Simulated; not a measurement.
# Rb₂CdI₄: crystal structure

Rb₂CdI₄ (space group P2₁/m, No. 11), with a = 8.083 Å, b = 8.207 Å, c = 10.000 Å and β = 108.4°. The picture shows the structure after relaxing cell and atoms with PBEsol.

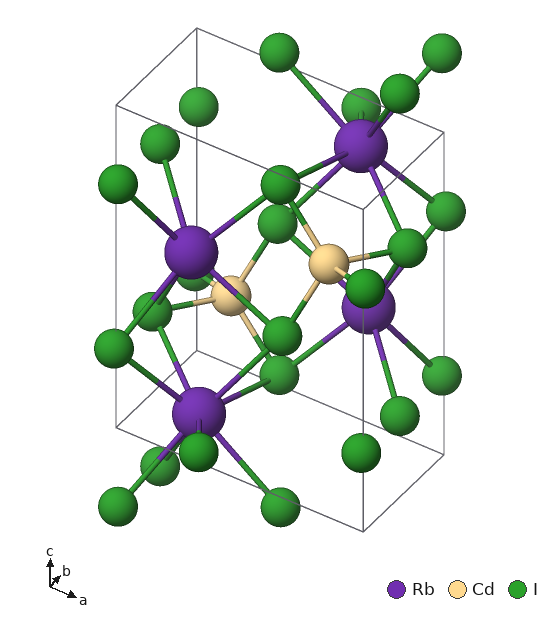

Thin lines mark the conventional cell. Atoms beyond the cell are drawn where they complete the neighbours of those inside.

Of the 4 Rb atoms in the cell, 2 have six I neighbours, 3.63–3.74 Å away, at the corners of a trigonal prism. The other 2 have eight I neighbours, six at 3.68–3.73 Å and two at 4.29 Å. Each Cd has four I neighbours, 2.76–2.79 Å away, at the corners of a tetrahedron. No two CdI₄ tetrahedra have an atom in common. The bonds link all atoms into one three-dimensional net.

With 2 formula units in a cell of 629.4 Å³ the density is 4.17 g/cm³. The structure is taken as given: this run doesn't tell whether it is the form that the compound takes at room conditions.

The run (cell relaxation, PBEsol, Rb2CdI4, 14 atoms, k-mesh 4×3×3, cutoff 420 eV) took 62 s on 4 threads of Intel Xeon Platinum 8488C (Sapphire Rapids), shared host.
